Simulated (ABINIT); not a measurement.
# The band structure of MgO

MgO (space group P6₃mc, No. 186), with a = 3.308 Å and c = 4.983 Å. The plot shows bands taken from an LDA calculation by ABINIT (a plane-wave cutoff of 1034 eV). Dots are the computed points. Zero is the top of the valence band.

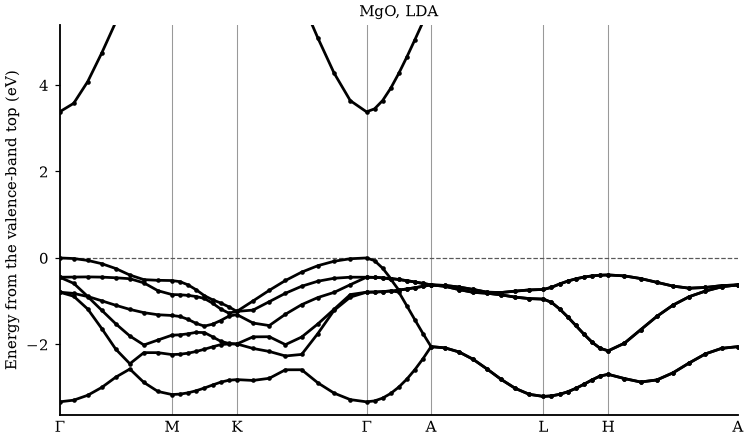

Both band edges lie at Γ on this path. The gap is 3.38 eV and direct on this path, to within 0.01 eV. The uppermost set of filled bands, six in number, spans 3.3 eV on these lines. LDA as a rule gives too small a gap, so the measured one is probably larger. MgO normally takes another structure (Fm3̄m).

Measured cost of this study's runs, whether or not they are used above (ABINIT, LDA, MgO, 4 atoms, cutoff 38 Ha), all on 8 MPI ranks of Arm Neoverse V2, shared host:

| run | k-mesh | wall time |
| --- | --- | --- |
| SCF | 6×6×4 | 8.1 s |
| bands | – | 9.4 s |

Each time is that of one step. Some steps read the files of earlier runs, which need not all be listed here.
